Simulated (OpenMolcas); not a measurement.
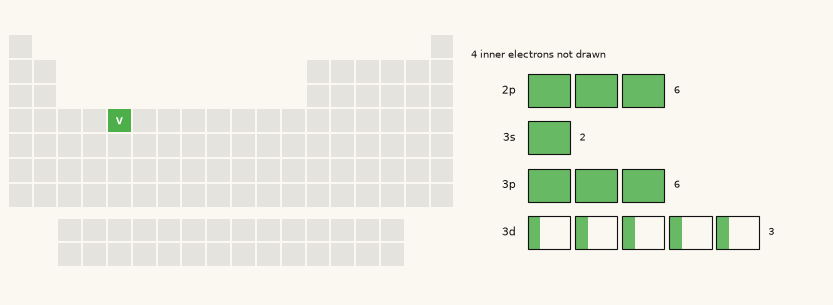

*Left, the place of vanadium in the periodic table; right, the outer shells of the leading configuration of the lowest level: a box for each of the 2l + 1 orbitals, shaded by the share of the shell that is filled, with the electron count at the right.*

**Run report: V²⁺, multiconfigurational calculation**

System: V²⁺, among 4 point charges of −0.75 e at 1.75 Å, tetrahedron (Td), whose field is part of the energies.
Method: state-averaged CASSCF, active space 3 electrons in the shell 3d, basis ANO-RCC-VDZP, DKH2 scalar Hamiltonian, spin-orbit coupling by RASSI with atomic mean-field integrals (OpenMolcas).

## The input
```
&GATEWAY
Coord
1

V 0.0 0.0 0.0
Basis=ANO-RCC-VDZP
Group=NoSym
NoMove
AngMom=0.0 0.0 0.0
AMFI
XField
4 Angstrom 0
1.010363 1.010363 1.010363 -0.750000
1.010363 -1.010363 -1.010363 -0.750000
-1.010363 1.010363 -1.010363 -0.750000
-1.010363 -1.010363 1.010363 -0.750000
&SEWARD
&RASSCF
FileOrb=start.orb
Symmetry=1
Spin=4
nActEl=3 0 0
Inactive=9
Ras2=5
CIRoot=10 10 1
SDav=10
CIMx=300
Iter=120 100
PrWF=0.3
OrbListing=Nothing
MaxOrb=0
>>> COPY $Project.JobIph JOB001
&RASSCF
FileOrb=start.orb
Symmetry=1
Spin=2
nActEl=3 0 0
Inactive=9
Ras2=5
CIRoot=40 40 1
SDav=40
CIMx=300
Iter=120 100
PrWF=0.3
OrbListing=Nothing
MaxOrb=0
>>> COPY $Project.JobIph JOB002
&RASSI
NrOfJobIphs=2 10 40
1 2 3 4 5 6 7 8 9 10
1 2 3 4 5 6 7 8 9 10 11 12 13 14 15 16 17 18 19 20 21 22 23 24 25 26 27
28 29 30 31 32 33 34 35 36 37 38 39 40
IphNames
JOB001
JOB002
EJob
SpinOrbit
DIPRint=1.0
SOCoupling=1000.0
Subsets=2
Property=9
'ANGMOM' 1 'ANGMOM' 2 'ANGMOM' 3 'MLTPL  1' 1 'MLTPL  1' 2 'MLTPL  1' 3
'AMFI' 1 'AMFI' 2 'AMFI' 3
SOProperty=3
'ANGMOM' 1 'ANGMOM' 2 'ANGMOM' 3
```

The file start.orb holds starting orbitals from an earlier step. A driver script formed the levels outside the program, from RASSI's spin-orbit matrix and the active-space energies, averaged over the components of each term or state.

Hardware: 1 thread of Arm Neoverse V1, 24 GiB of memory available, shared host.

Command:
```bash
OMP_NUM_THREADS=1 MOLCAS_MEM=1689 MOLCAS_PROJECT=a pymolcas a.inp > a.log  # once for each step of the input, in one work folder
```

## Log (extracts)
```
--- SEWARD ---
Basis set label: V.ANO-RCC...5S4P2D1F.

      Electronic valence basis set:
      ------------------
      Associated Effective Charge  23.000000 au
      Associated Actual Charge     23.000000 au
      Nuclear Model: Point charge

      Shell  nPrim  nBasis  Cartesian Spherical Contaminant
         s      21       5        X
         p      15       4        X
         d      10       2                 X
         f       6       1                 X
                  Relativistic Douglas-Kroll-Hess integrals:
                    - DKH order of Hamiltonian: 2
                    - DKH order of Properties : 0
                  Atomic mean-field integrals
--- RASSCF ---
Wave function specifications:
      -----------------------------

      Number of closed shell electrons          18
      Number of electrons in active shells       3
      Max number of holes in RAS1 space          0
      Max nr of electrons in RAS3 space          0
      Number of inactive orbitals                9
      Number of active orbitals                  5
      Number of secondary orbitals              20
      Spin quantum number                      1.5
      State symmetry                             1
Orbital specifications:
      -----------------------

      Symmetry species                           1
                                                 a
      Frozen orbitals                            0
      Inactive orbitals                          9
      Active orbitals                            5
      RAS1 orbitals                              0
      RAS2 orbitals                              5
      RAS3 orbitals                              0
      Secondary orbitals                        20
      Deleted orbitals                           0
      Number of basis functions                 34
      Number of CSFs                            10
      Number of root(s) required                10
      Iter CI   SX   CI       RASSCF       Energy    max ROT     max BLB   max BLB  Level Ln srch  Step   QN
          iter iter root      energy       change     param      element    value   shift minimum  type update
 Nr of preliminary CI iterations:   1
        1   1    7    0  -949.17786628    0.00E+00  -1.01E-01*   7  20 1 -1.23E-01*  0.43   0.00    SX    NO
        2   1    7    0  -949.21797661   -4.01E-02*  2.42E-02    9  22 1  7.47E-02*  0.55   0.00    SX    NO
        3   1    6    0  -949.22133742   -3.36E-03* -1.07E-02    3  20 1  5.96E-03*  0.52   0.00    SX    NO
        4   1    6    0  -949.22175234   -4.15E-04*  5.86E-03    8  21 1  4.52E-03*  0.53   0.00    SX    NO
        5   1    5    0  -949.22183172   -7.94E-05*  4.52E-03   11  17 1  1.17E-03*  0.53   1.78    LS   YES
        6   1    6    0  -949.22185073   -1.90E-05* -1.33E-03    9  22 1 -3.03E-03*  0.53   1.02    QN   YES
        7   1    5    0  -949.22185678   -6.04E-06*  3.40E-04    9  22 1 -2.48E-04*  0.53   1.02    QN   YES
        8   1    4    0  -949.22185725   -4.75E-07*  1.97E-04   11  24 1 -9.69E-05   0.53   1.58    LS   YES
        9   1    4    0  -949.22185732   -7.40E-08*  1.57E-05    9  22 1  5.28E-05   0.53   1.00    QN   YES
       10   1    4    0  -949.22185733   -3.40E-09  -7.21E-06    9  22 1  8.96E-06   0.53   1.28    QN   YES
      Convergence after 10 iterations
       11   1    4    0  -949.22185733   -3.08E-10  -7.21E-06    7  11 1 -1.64E-06   0.53   1.28    QN   YES
      Natural orbitals and occupation numbers for root  1
      sym 1:   0.038440   0.038440   1.000000   0.961560   0.961560
      Natural orbitals and occupation numbers for root  2
      sym 1:   0.028993   1.000000   0.028993   0.971007   0.971007
      Natural orbitals and occupation numbers for root  3
      sym 1:   0.873361   0.126639   1.000000   0.126639   0.873361
::    RASSCF root number  1 Total energy:   -949.24752924
::    RASSCF root number  2 Total energy:   -949.24752924
::    RASSCF root number  3 Total energy:   -949.24752924
::    RASSCF root number  4 Total energy:   -949.23922007
::    RASSCF root number  5 Total energy:   -949.23922007
::    RASSCF root number  6 Total energy:   -949.23922007
::    RASSCF root number  7 Total energy:   -949.22915844
::    RASSCF root number  8 Total energy:   -949.17638897
::    RASSCF root number  9 Total energy:   -949.17638897
::    RASSCF root number 10 Total energy:   -949.17638897
--- RASSCF ---
Wave function specifications:
      -----------------------------

      Number of closed shell electrons          18
      Number of electrons in active shells       3
      Max number of holes in RAS1 space          0
      Max nr of electrons in RAS3 space          0
      Number of inactive orbitals                9
      Number of active orbitals                  5
      Number of secondary orbitals              20
      Spin quantum number                      0.5
      State symmetry                             1
Orbital specifications:
      -----------------------

      Symmetry species                           1
                                                 a
      Frozen orbitals                            0
      Inactive orbitals                          9
      Active orbitals                            5
      RAS1 orbitals                              0
      RAS2 orbitals                              5
      RAS3 orbitals                              0
      Secondary orbitals                        20
      Deleted orbitals                           0
      Number of basis functions                 34
      Number of CSFs                            40
      Number of root(s) required                40
      Iter CI   SX   CI       RASSCF       Energy    max ROT     max BLB   max BLB  Level Ln srch  Step   QN
          iter iter root      energy       change     param      element    value   shift minimum  type update
 Nr of preliminary CI iterations:   1
        1   1    5    0  -949.12799998    0.00E+00  -1.62E-02   10  23 1 -1.13E-02*  0.53   0.00    SX    NO
        2   1    6    0  -949.12914795   -1.15E-03*  2.92E-03    7  20 1 -1.35E-02*  0.51   0.00    SX    NO
        3   1    5    0  -949.12928615   -1.38E-04*  2.03E-03    7  20 1 -2.03E-03*  0.51   0.00    SX    NO
        4   1    5    0  -949.12930850   -2.23E-05*  1.11E-03    7  20 1 -1.45E-03*  0.51   0.00    SX    NO
        5   1    5    0  -949.12931309   -4.59E-06*  9.92E-04    7  20 1 -4.17E-04*  0.51   1.90    LS   YES
        6   1    5    0  -949.12931441   -1.32E-06*  3.33E-04    7  20 1  5.08E-04*  0.51   1.00    QN   YES
        7   1    5    0  -949.12931465   -2.42E-07*  1.89E-04   14  27 1  5.39E-05   0.51   1.23    QN   YES
        8   1    4    0  -949.12931470   -5.17E-08*  3.35E-05    7  20 1 -1.79E-05   0.51   1.22    QN   YES
        9   1    3    0  -949.12931470   -2.43E-09   1.22E-06    7  20 1 -3.21E-06   0.51   1.02    QN   YES
      Convergence after  9 iterations
       10   1    3    0  -949.12931470   -8.30E-12   1.22E-06    7  17 1 -5.80E-07   0.51   1.02    QN   YES
      Natural orbitals and occupation numbers for root  1
      sym 1:   1.583449   0.170892   0.136956   0.895985   0.212719
      Natural orbitals and occupation numbers for root  2
      sym 1:   1.583449   0.134326   0.210088   0.895985   0.176153
      Natural orbitals and occupation numbers for root  3
      sym 1:   1.043314   0.382195   0.377067   0.643567   0.553857
::    RASSCF root number  1 Total energy:   -949.18342375
::    RASSCF root number  2 Total energy:   -949.18342375
::    RASSCF root number  3 Total energy:   -949.17900715
::    RASSCF root number  4 Total energy:   -949.17900715
::    RASSCF root number  5 Total energy:   -949.17900715
::    RASSCF root number  6 Total energy:   -949.17786730
::    RASSCF root number  7 Total energy:   -949.17786730
::    RASSCF root number  8 Total energy:   -949.17786730
::    RASSCF root number  9 Total energy:   -949.17424040
::    RASSCF root number 10 Total energy:   -949.15934157
::    RASSCF root number 11 Total energy:   -949.15934157
::    RASSCF root number 12 Total energy:   -949.15934157
::    RASSCF root number 13 Total energy:   -949.15585616
::    RASSCF root number 14 Total energy:   -949.15585616
::    RASSCF root number 15 Total energy:   -949.15585616
::    RASSCF root number 16 Total energy:   -949.15565394
::    RASSCF root number 17 Total energy:   -949.15565394
::    RASSCF root number 18 Total energy:   -949.15565394
::    RASSCF root number 19 Total energy:   -949.15258625
::    RASSCF root number 20 Total energy:   -949.15258625
::    RASSCF root number 21 Total energy:   -949.14750252
::    RASSCF root number 22 Total energy:   -949.14750252
::    RASSCF root number 23 Total energy:   -949.14750252
::    RASSCF root number 24 Total energy:   -949.14539958
::    RASSCF root number 25 Total energy:   -949.14539958
::    RASSCF root number 26 Total energy:   -949.14336176
::    RASSCF root number 27 Total energy:   -949.14336176
::    RASSCF root number 28 Total energy:   -949.14336176
::    RASSCF root number 29 Total energy:   -949.09251065
::    RASSCF root number 30 Total energy:   -949.09251065
--- RASSI ---
SPIN-FREE ENERGIES:
  (Shifted by EMIN (a.u.) =       -949.2475292401)

 SF State       Relative EMIN(au)   Rel lowest level(eV)    D:o, cm**(-1)      L_eff

     1             0.0000000000        0.0000000000              0.0000         3.0
     2             0.0000000000        0.0000000000              0.0000         3.0
     3             0.0000000000        0.0000000000              0.0000         3.0
     4             0.0083091653        0.2261039069           1823.6510         3.0
     5             0.0083091653        0.2261039069           1823.6510         3.0
     6             0.0083091653        0.2261039069           1823.6510         3.0
     7             0.0183707997        0.4998949275           4031.9245         3.0
    11             0.0641054878        1.7443991893          14069.5283         4.0
    12             0.0641054878        1.7443991893          14069.5283         4.0
    13             0.0685220917        1.8645811043          15038.8608         3.9
    14             0.0685220917        1.8645811043          15038.8608         3.9
    15             0.0685220917        1.8645811043          15038.8608         3.9
    16             0.0696619414        1.8955979943          15289.0289         4.1
    17             0.0696619414        1.8955979943          15289.0289         4.1
    18             0.0696619414        1.8955979943          15289.0289         4.1
    10             0.0711402740        1.9358254723          15613.4854         1.0
     8             0.0711402740        1.9358254723          15613.4854         1.0
     9             0.0711402740        1.9358254723          15613.4854         1.0
    19             0.0732888404        1.9942909431          16085.0412         4.0
    20             0.0881876710        2.3997087774          19354.9566         2.9
    21             0.0881876710        2.3997087774          19354.9566         2.9
    22             0.0881876710        2.3997087774          19354.9566         2.9
    23             0.0916730780        2.4945515338          20119.9150         4.5
    24             0.0916730780        2.4945515338          20119.9150         4.5
    25             0.0916730780        2.4945515338          20119.9150         4.5
    26             0.0918752993        2.5000542552          20164.2974         4.8
    27             0.0918752993        2.5000542552          20164.2974         4.8
    28             0.0918752993        2.5000542552          20164.2974         4.8
    29             0.0949429941        2.5835304831          20837.5786         4.8
    30             0.0949429941        2.5835304831          20837.5786         4.8
    31             0.1000267183        2.7218656670          21953.3271         4.0
    32             0.1000267183        2.7218656670          21953.3271         4.0
    33             0.1000267183        2.7218656670          21953.3271         4.0
    34             0.1021296639        2.7790897319          22414.8703         2.3
    35             0.1021296639        2.7790897319          22414.8703         2.3
    36             0.1041674831        2.8345416181          22862.1200         2.8
    37             0.1041674831        2.8345416181          22862.1200         2.8
    38             0.1041674831        2.8345416181          22862.1200         2.8
    39             0.1550185908        4.2182707503          34022.6481         3.0
    40             0.1550185908        4.2182707503          34022.6481         3.0
Eigenvalues of complex Hamiltonian:
   -----------------------------------
  (Shifted by EMIN (a.u.) =       -949.2475292401)

 SO State       Relative EMIN(au)   Rel lowest level(eV)    D:o, cm**(-1)     J-value

     1            -0.0007688340        0.0000000000              0.0000         2.1
     2            -0.0007688340        0.0000000000              0.0000         2.1
     3            -0.0007688340        0.0000000000              0.0000         2.0
     4            -0.0007688340        0.0000000000              0.0000         2.0
     5            -0.0006441273        0.0033934418             27.3700         2.2
     6            -0.0006441273        0.0033934418             27.3700         2.2
     7             0.0003101527        0.0293607224            236.8102         3.3
     8             0.0003101527        0.0293607224            236.8102         3.2
     9             0.0003101527        0.0293607224            236.8102         2.6
    10             0.0003101527        0.0293607224            236.8102         2.6
    11             0.0009678408        0.0472573264            381.1560         3.4
    12             0.0009678408        0.0472573264            381.1560         3.4
    13             0.0079849104        0.2382015198           1921.2248         2.5
    14             0.0079849104        0.2382015198           1921.2248         2.5
    15             0.0081141467        0.2417182168           1949.5889         2.6
    16             0.0081141467        0.2417182168           1949.5889         2.7
    17             0.0081141467        0.2417182168           1949.5889         2.6
    18             0.0081141467        0.2417182168           1949.5889         2.5
    19             0.0085278187        0.2529748071           2040.3794         3.0
    20             0.0085278187        0.2529748071           2040.3794         3.0
    21             0.0086320857        0.2558120572           2063.2634         2.8
    22             0.0086320857        0.2558120572           2063.2634         2.8
    23             0.0086320857        0.2558120572           2063.2634         3.4
    24             0.0086320857        0.2558120572           2063.2634         3.4
    25             0.0184592629        0.5232231707           4220.0795         2.7
    26             0.0184592629        0.5232231707           4220.0795         3.1
    27             0.0184592629        0.5232231707           4220.0795         3.1
    28             0.0184592629        0.5232231707           4220.0795         2.7
    29             0.0640014847        1.7624901587          14215.4418         2.8
    30             0.0640014847        1.7624901587          14215.4418         2.8
    31             0.0640014847        1.7624901587          14215.4418         3.5
    32             0.0640014847        1.7624901587          14215.4418         3.5
    33             0.0679359902        1.8695535062          15078.9659         2.8
    34             0.0679359902        1.8695535062          15078.9659         2.8
    35             0.0687172315        1.8908121650          15250.4286         3.6
    36             0.0687172315        1.8908121650          15250.4286         3.6
    37             0.0687172315        1.8908121650          15250.4286         3.1
    38             0.0687172315        1.8908121650          15250.4286         3.1
    39             0.0692327089        1.9048390213          15363.5628         3.2
    40             0.0692327089        1.9048390213          15363.5628         3.2
    41             0.0699830484        1.9252567987          15528.2433         2.9
Weights of the five most important spin-orbit-free states for each spin-orbit state.

 SO State  Total energy (au)           Spin-free states, spin, and weights
 -------------------------------------------------------------------------------------------------------
    1        -0.000769       3 1.5  0.5648    1 1.5  0.2190    2 1.5  0.2010    6 1.5  0.0070    5 1.5  0.0062
    2        -0.000769       3 1.5  0.5423    1 1.5  0.2326    2 1.5  0.2099    5 1.5  0.0064    6 1.5  0.0063
    3        -0.000769       2 1.5  0.4499    1 1.5  0.4434    3 1.5  0.0915    4 1.5  0.0081    5 1.5  0.0038
    4        -0.000769       2 1.5  0.4523    1 1.5  0.4180    3 1.5  0.1145    4 1.5  0.0078    6 1.5  0.0036
    5        -0.000644       3 1.5  0.3323    1 1.5  0.3323    2 1.5  0.3323    4 1.5  0.0010    5 1.5  0.0010
    6        -0.000644       2 1.5  0.3323    3 1.5  0.3323    1 1.5  0.3323    6 1.5  0.0010    4 1.5  0.0010
    7         0.000310       3 1.5  0.5934    1 1.5  0.2238    2 1.5  0.1730    6 1.5  0.0035    5 1.5  0.0034
    8         0.000310       3 1.5  0.5363    1 1.5  0.3516    2 1.5  0.1022    5 1.5  0.0034    6 1.5  0.0034
    9         0.000310       2 1.5  0.4833    1 1.5  0.4365    3 1.5  0.0704    4 1.5  0.0037    5 1.5  0.0030
   10         0.000310       2 1.5  0.5617    1 1.5  0.3084    3 1.5  0.1201    4 1.5  0.0036    6 1.5  0.0030
   11         0.000968       2 1.5  0.3320    3 1.5  0.3320    1 1.5  0.3320    5 1.5  0.0012    4 1.5  0.0012
   12         0.000968       1 1.5  0.3320    3 1.5  0.3320    2 1.5  0.3320    4 1.5  0.0012    5 1.5  0.0012
```

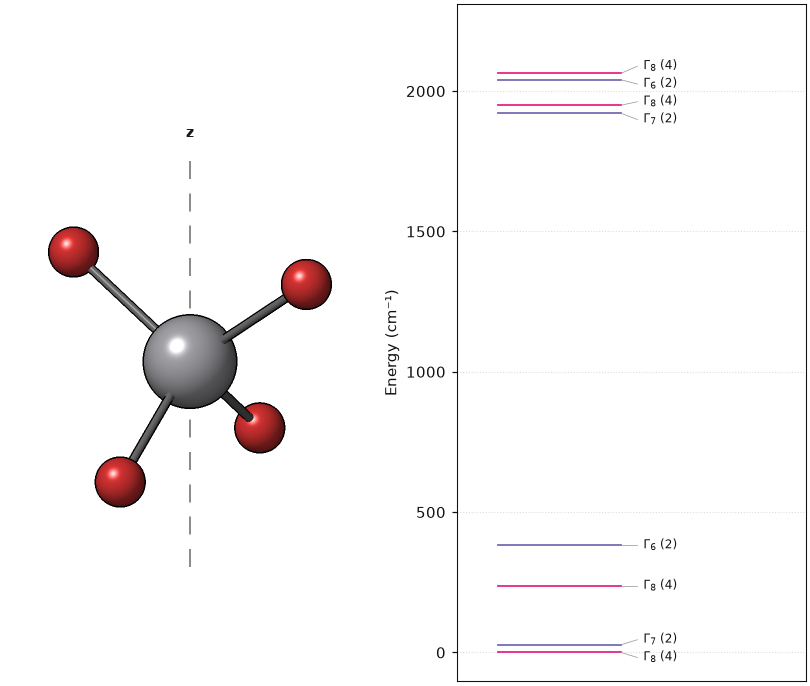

*V²⁺ (3d³) among 4 point charges of −0.75 e at 1.75 Å, arranged as: tetrahedron (Td), with its levels. Labels give the representation in O, Td, D4 or D3 as the site allows (double group for half-integer spin) where it could be assigned and, in brackets, the degeneracy; spin-free states, where drawn, share the zero of the spin-orbit levels.*

The ground level is Γ₈, 4-fold degenerate, 100 % from states of spin multiplicity 4. The next level lies at 27 cm⁻¹ (Γ₇).

## Results in brief

```tsv
quantity	value
outcome	converged
energy of the lowest spin-free term	−949.24753 hartree
energy of the lowest spin-orbit level	−949.24830 hartree
largest spread among components of a term	0.0 cm⁻¹
wall time	11 s
```

## Remarks

Without dynamic correlation the splittings between terms come out too large, often by 20 to 50 %. Caveats: point charges lack covalency, field too small at true ligand charges.
